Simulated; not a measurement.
**BS+ (triplet): correlated methods under varied settings at distance B1–S2 = 1.509 Å**

Aim: run BS+ (triplet) at one geometry under a spread of methods and options, and see what each costs and gives.

Program: an electronic-structure code, Gaussian basis. Level of theory: the settings change from run to run. These are calculated values, not measurements.

16 further runs of the same task are left out: 13 that didn't finish, 3 set aside as unsound or not needed.

### 1 The geometry

The geometry derives from a PBE0/def2-TZVP stationary point (not a proven minimum). One bond is set to the value named and the two fragments are kept rigid.

2 atoms, charge 1, spin multiplicity 3.

Atoms are counted from 1 here; the program's logs count them from 0.

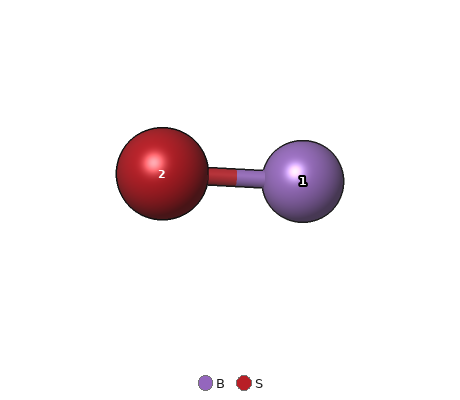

The structure; boron purple, sulfur red; atoms are numbered from 1 in the order of the file.

### 2 CISD/cc-pVTZ

in.yaml

```yaml
crystal:
  periodic: [false, false, false]
  atoms:
    - {symbol: B, position_ang: [0.000000, 0.000000, 0.000000]}
    - {symbol: S, position_ang: [0.000000, 0.000000, 1.509000]}
basis:
  gaussian: {orbitals: cc-pVTZ, fitting: {mean_field: def2-universal-jkfit}}
total_charge: 1
magnetization: {spin_polarized: false, initial_magnetization: 2}
correlation: {active_space: {ras: {orbitals: [3, 2, 53], electrons: 8, max_holes: 2, max_particles: 2}, fixed_orbitals: true}}
scf: {lower_state_search: full}
output: {forces: true}
```

Run with:

```
$ dft run in.yaml --threads 1 --pin off --events-out ev --progress --plain --max-ram 2393MiB
```

Log:

```text
Functional definition: HF
  name "HF"
  cite "Fock, Z. Phys. 61, 126 (1930) doi:10.1007/BF01340294"
  parent pbe
  exchange = exact_x
  correlation = 0
203 factors; integrals over basis functions are off by at most 2.8e-1 eV
mean field evaluation 1: about -11476.5264 eV, gradient 1.3e1 eV
mean field evaluation 2: about -11477.4782 eV, gradient 4.4e0 eV
mean field evaluation 4: about -11477.6513 eV, gradient 5.1e-1 eV
mean field evaluation 8: about -11477.5479 eV, gradient 6.1e0 eV
mean field evaluation 16: about -11431.4629 eV, gradient 6.9e1 eV
mean field evaluation 32: about -11477.6527 eV, gradient 1.9e-6 eV
mean field evaluation 64: about -11477.6523 eV, gradient 1.3e-1 eV
mean field -11477.65268935 eV, -421.7959565011 hartree, gradient 1.2e-6 eV, S^2 2.000000; 7 other end points of the search recorded, 0 dependent functions left out
reference -11477.65268935 eV, -421.7959565011 hartree; 11, 9 occupied and 53, 55 virtual orbitals, 203 factors
state -11483.00516629 eV, -421.9926564007 hartree
the calculation of the forces begins
Total energy: -11483.00516629 eV, -421.9926564007 hartree
Atom 0 at     0.000000     0.000000     0.000000 Å, force     0.000000    -0.000000    -9.989896 eV/Å
Atom 1 at     0.000000     0.000000     1.509000 Å, force    -0.000000     0.000000     9.989896 eV/Å
Dipole moment:     0.000000     0.000000    -0.317471 e Å
```

It took 11 s on 1 thread of Intel Xeon Platinum 8259CL at 2.50GHz, shared host; peak memory 0.38 GiB.

From the report: 59,400 determinants.

### 3 CCSDT on ROHF/def2-SVP

in.yaml

```yaml
crystal:
  periodic: [false, false, false]
  atoms:
    - {symbol: B, position_ang: [0.000000, 0.000000, 0.000000]}
    - {symbol: S, position_ang: [0.000000, 0.000000, 1.509000]}
basis:
  gaussian: {orbitals: def2-SVP, point_charges: [{charge: 1.00, position_ang: [3.672, -0.672, -0.979]}]}
total_charge: 1
magnetization: {spin_polarized: false, initial_magnetization: 2}
correlation: {method: ccsdt, electrons: outside_noble_gas}
output: {forces: true}
```

The command is unchanged.

Log, shortened:

```text
Functional definition: HF
  name "HF"
  cite "Fock, Z. Phys. 61, 126 (1930) doi:10.1007/BF01340294"
  parent pbe
[...]
510 factors; integrals over basis functions are off by at most 2.0e-7 eV
[...]
mean field -11469.59725372 eV, -421.4999247020 hartree, gradient 2.6e-6 eV, S^2 2.000000; 6 other end points of the search recorded, 0 dependent functions left out
[...]
determinant -11469.59725372 eV, -421.4999247020 hartree, with singles and doubles -11474.11351150 eV, -421.6658941142 hartree
determinant -11469.48751718 eV, -421.4958919586 hartree, with singles and doubles -11474.00750790 eV, -421.6619985536 hartree
determinant -11466.67354210 eV, -421.3924802816 hartree, with singles and doubles -11471.58799150 eV, -421.5730829659 hartree
determinant -11469.59725372 eV, -421.4999247020 hartree, with singles and doubles -11474.11453411 eV, -421.6659316944 hartree
determinant -11469.48751718 eV, -421.4958919586 hartree, with singles and doubles -11474.00853304 eV, -421.6620362270 hartree
[...]
6 core orbitals not correlated: weight in the atoms' cores, before any rotation towards them, 1.000 or more for the frozen orbitals, at most 0.000 for the correlated occupied ones
reference -11469.59725372 eV, -421.4999247020 hartree; 5, 3 occupied and 21, 23 virtual orbitals, 510 factors
second order -3.80729115 eV of doubles, -0.05855093 eV of singles
cycle   1  -4.30297305 eV  change   -4.4e-1 eV  update   7.0e-2
[...]
cycle  22  -4.71704755 eV  change    5.5e-9 eV  update   4.1e-8
[...]
Total energy: -11474.31430127 eV, -421.6732730022 hartree
Atom 0 at     0.000000     0.000000     0.000000 Å, force    -0.363947     0.066605   -10.615828 eV/Å
Atom 1 at     0.000000     0.000000     1.509000 Å, force    -0.280065     0.051254    10.902621 eV/Å
Dipole moment:    -0.120486     0.022050    -0.216160 e Å
```

Run time: 24 s. Hardware: 1 thread of Intel Xeon Platinum 8259CL at 2.50GHz, shared host; peak memory 0.25 GiB.

From the report: correlation -4.7170 eV; T1 0.023; largest double amplitude 0.06.

### 4 CASSCF(4,7)/6-31G

in.yaml

```yaml
crystal:
  periodic: [false, false, false]
  atoms:
    - {symbol: B, position_ang: [0.000000, 0.000000, 0.000000]}
    - {symbol: S, position_ang: [0.000000, 0.000000, 1.509000]}
basis:
  gaussian: {orbitals: 6-31G}
total_charge: 1
magnetization: {spin_polarized: false, initial_magnetization: 2}
correlation: {active_space: {window: {electrons: 4, orbitals: 7}}}
```

The command is unchanged.

Log:

```text
Functional definition: HF
  name "HF"
  cite "Fock, Z. Phys. 61, 126 (1930) doi:10.1007/BF01340294"
  parent pbe
  exchange = exact_x
  correlation = 0
266 factors; integrals over basis functions are off by at most 1.3e-4 eV
mean field evaluation 1: about -11473.4430 eV, gradient 1.3e1 eV
mean field evaluation 2: about -11473.5929 eV, gradient 1.3e1 eV
mean field evaluation 4: about -11474.8462 eV, gradient 1.9e0 eV
mean field evaluation 8: about -11474.8903 eV, gradient 1.2e-1 eV
mean field evaluation 16: about -11474.8672 eV, gradient 2.2e0 eV
mean field -11474.89045939 eV, -421.6944464224 hartree, gradient 1.1e-6 eV, S^2 2.000000; 2 other end points of the search recorded, 0 dependent functions left out
reference -11474.89045939 eV, -421.6944464224 hartree; 11, 9 occupied and 11, 13 virtual orbitals, 266 factors
state -11475.70717876 eV, -421.7244603056 hartree
Total energy: -11475.70717876 eV, -421.7244603056 hartree
```

Run time: 1.8 s. Hardware: 1 thread of Intel Xeon Platinum 8259CL at 2.50GHz, shared host.

From the report: 441 determinants; active occupations 1.94, 1.00, 0.99, 0.05, 0.01, 0.00, 0.00.

### 5 CCSDT(Q)/B on ROHF/6-31++G**

in.yaml

```yaml
crystal:
  periodic: [false, false, false]
  atoms:
    - {symbol: B, position_ang: [0.000000, 0.000000, 0.000000]}
    - {symbol: S, position_ang: [0.000000, 0.000000, 1.509000]}
basis:
  gaussian: {orbitals: "6-31++G**"}
total_charge: 1
magnetization: {spin_polarized: false, initial_magnetization: 2}
hamiltonian: {pseudopotentials: {relativity: scalar}}
correlation: {method: ccsdt_q_b, electrons: outside_noble_gas}
```

Launched as before.

Log, shortened:

```text
Functional definition: HF
  name "HF"
  cite "Fock, Z. Phys. 61, 126 (1930) doi:10.1007/BF01340294"
  parent pbe
[...]
636 factors; integrals over basis functions are off by at most 1.0e-7 eV
[...]
mean field -11502.91344679 eV, -422.7242722148 hartree, gradient 6.3e-6 eV, S^2 2.000000; 3 other end points of the search recorded, 0 dependent functions left out
determinant -11502.91344679 eV, -422.7242722148 hartree, with singles and doubles -11507.36128825 eV, -422.8877273735 hartree
determinant -11499.82361902 eV, -422.6107231388 hartree, with singles and doubles -11504.66201383 eV, -422.7885308682 hartree
6 core orbitals not correlated: weight in the atoms' cores, before any rotation towards them, 1.000 or more for the frozen orbitals, at most 0.000 for the correlated occupied ones
reference -11502.91344679 eV, -422.7242722148 hartree; 5, 3 occupied and 31, 33 virtual orbitals, 636 factors
second order -3.75438892 eV of doubles, -0.05875992 eV of singles
cycle   1  -4.23801574 eV  change   -4.2e-1 eV  update   7.2e-2
[...]
cycle  17  -4.66133731 eV  change   -5.3e-7 eV  update   8.6e-7
perturbative correction -0.00712323 eV, -0.0002617738 hartree
Total energy: -11507.58190733 eV, -422.8958349752 hartree
Relativity: scalar
```

It took 15 s on 1 thread of Intel Xeon Platinum 8259CL at 2.50GHz, shared host.

From the report: correlation -4.6685 eV; T1 0.024; largest double amplitude 0.08.

### 6 CISD/def2-SVPD

in.yaml

```yaml
crystal:
  periodic: [false, false, false]
  atoms:
    - {symbol: B, position_ang: [0.000000, 0.000000, 0.000000]}
    - {symbol: S, position_ang: [0.000000, 0.000000, 1.509000]}
basis:
  gaussian: {orbitals: def2-SVPD}
total_charge: 1
magnetization: {spin_polarized: false, initial_magnetization: 2}
correlation: {active_space: {ras: {orbitals: [9, 2, 36], electrons: 20, max_holes: 2, max_particles: 2}, fixed_orbitals: true}}
accuracy: high
scf: {lower_state_search: off}
output: {forces: true}
```

Same command.

Log, shortened:

```text
Functional definition: HF
  name "HF"
  cite "Fock, Z. Phys. 61, 126 (1930) doi:10.1007/BF01340294"
  parent pbe
[...]
799 factors; integrals over basis functions are off by at most 3.5e-9 eV
[...]
mean field -11473.08487789 eV, -421.6280925263 hartree, gradient 1.6e-8 eV, S^2 2.000000; 0 other end points of the search recorded, 0 dependent functions left out
reference -11473.08487789 eV, -421.6280925263 hartree; 11, 9 occupied and 36, 38 virtual orbitals, 799 factors
state -11477.77834064 eV, -421.8005741008 hartree
[...]
Total energy: -11477.77834064 eV, -421.8005741008 hartree
Atom 0 at     0.000000     0.000000     0.000000 Å, force    -0.000000     0.000000   -10.508043 eV/Å
Atom 1 at     0.000000     0.000000     1.509000 Å, force     0.000000    -0.000000    10.508043 eV/Å
Dipole moment:     0.000000    -0.000000    -0.310285 e Å
Checks for a lower state left out: starts, cluster_reference, orbital_swaps, neighbouring_geometries, increment
```

It took 54 s on 1 thread of Intel Xeon Platinum 8259CL at 2.50GHz, shared host; peak memory 0.27 GiB.

From the report: 231,948 determinants.

### 7 The runs in one table

Where basis and cores are those of an earlier FCI/6-31G run (-11477.1878 eV), and the state is the same kind, the miss against it is given.

```tsv
level	correlated	functions	energy (eV)	from FCI (meV)	time
CISD/cc-pVTZ	outside noble gas	64	-11483.0052		11 s
CCSDT on ROHF/def2-SVP (beside a point charge)	outside noble gas	32	-11474.3143		24 s
CASSCF(4,7)/6-31G		22	-11475.7072	1480.6	1.8 s
CCSDT(Q)/B on ROHF/6-31++G** (relativity set)	outside noble gas	42	-11507.5819		15 s
CISD/def2-SVPD	all	47	-11477.7783		54 s
```

### 8 What came out

| quantity | value |
| --- | --- |
| runs | 5 |
| quickest | CASSCF(4,7)/6-31G, 1.8 s |
| slowest | CISD/def2-SVPD, 54 s |

**Reading.** Total energies in different bases, with other cores or another treatment of relativity can't be set against each other. CISD/def2-SVPD took 30 times as long as CASSCF(4,7)/6-31G; the jobs differ in more than the method. Hartree-Fock, CASSCF and CASCI lack dynamic correlation by design.
